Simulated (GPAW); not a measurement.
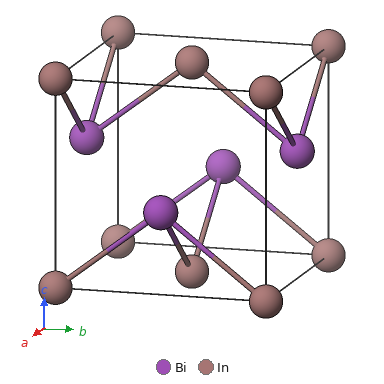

System: InBi, space group P4/nmm (No. 129). The picture shows the conventional cell.

Input file:
```
from ase.eos import EquationOfState
from ase.io import Trajectory, read
from ase.units import GPa
from gpaw import GPAW, PW, setup_paths

setup_paths.insert(0, '.')

atoms = read('POSCAR')

traj = Trajectory('eos.traj', 'w')
volumes, energies = [], []
for x in [0.94, 0.96, 0.98, 1.0, 1.02, 1.04, 1.06]:
    a = atoms.copy()
    a.set_cell(atoms.cell * x**(1 / 3), scale_atoms=True)
    calc = GPAW(mode=PW(600),
                xc='PBE',
                kpts={'size': (4, 4, 4), 'gamma': True},
                occupations={'name': 'fermi-dirac', 'width': 0.05},
                setups={'Bi': 'jth', 'In': 'jth'},
                nbands=-15,
                convergence={'density': 1e-05, 'energy': 1e-05},
                maxiter=150,
                txt=f'eos-{x:.2f}.txt')
    a.calc = calc
    energies.append(a.get_potential_energy(force_consistent=True))
    volumes.append(a.get_volume())
    p = -a.get_stress()[:3].mean() / GPa
    calc.write(f'eos-{x:.2f}.gpw')
    traj.write(a)
    print(f'{x:.2f} {volumes[-1]:10.4f} A^3 {energies[-1]:14.6f} eV {p:9.3f} GPa', flush=True)

v0, e0, B = EquationOfState(volumes, energies, eos='birchmurnaghan').fit()
print(f'V0 = {v0:.4f} A^3, E0 = {e0:.6f} eV, B0 = {B / GPa:.2f} GPa')
```

Run as:
```bash
OMP_NUM_THREADS=1 python run.py
```

Calculation (GPAW 26.7.0): PAW DFT in plane waves, on a grid or in atomic orbitals, no spin polarisation; energies at scaled volumes of the given cell, shape and fractions fixed, counted from the fit's minimum, third-order Birch-Murnaghan fit. Level: PBE.

- k mesh: 4×4×4
- occupations: Fermi–Dirac
- smearing width: 0.05 eV
- potentials: JTH PAW 2.0
- wave cutoff: 600 eV
- program settings: basis pw

Describe the result: the energy and pressure against volume. The volume takes the values 27.97, 28.56, 29.16, 29.75, 30.35, 30.94, 31.54 Å³/atom.

A third-order Birch–Murnaghan fit gives V0 = 31.24 Å³/atom, B0 = 40.2 GPa and B′ = 4.9. The energy is 53.32 meV/atom at volume 27.97 Å³/atom and 0.39 meV/atom at 31.54 Å³/atom; the lowest computed point is at volume 30.94 Å³/atom (0.29 meV/atom), in a single well. The pressure falls from 5.77 GPa at volume 27.97 Å³/atom to −0.54 GPa at 31.54 Å³/atom, and changes sign near 31.12 Å³/atom.

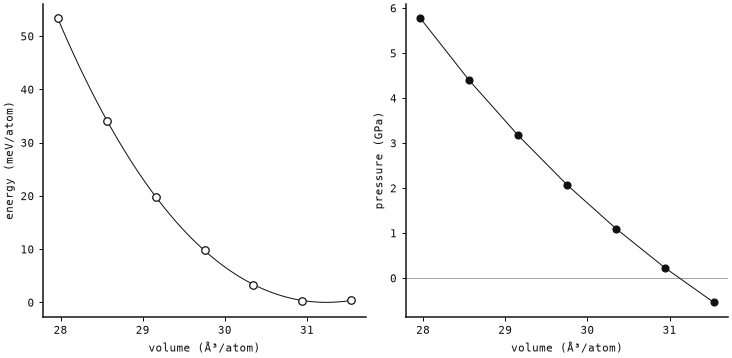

Caveats: coarse k mesh; outside data set cut short; spin-orbit coupling left out, heavy elements; shape and atomic fractions are frozen while scaling, which makes layered, chain and framework solids too stiff.

Run time: the PBE equation of state behind this (4 atoms in its input) took 5.5 min of wall time on one thread of Arm Neoverse V2. The host was shared, so the time is rough.
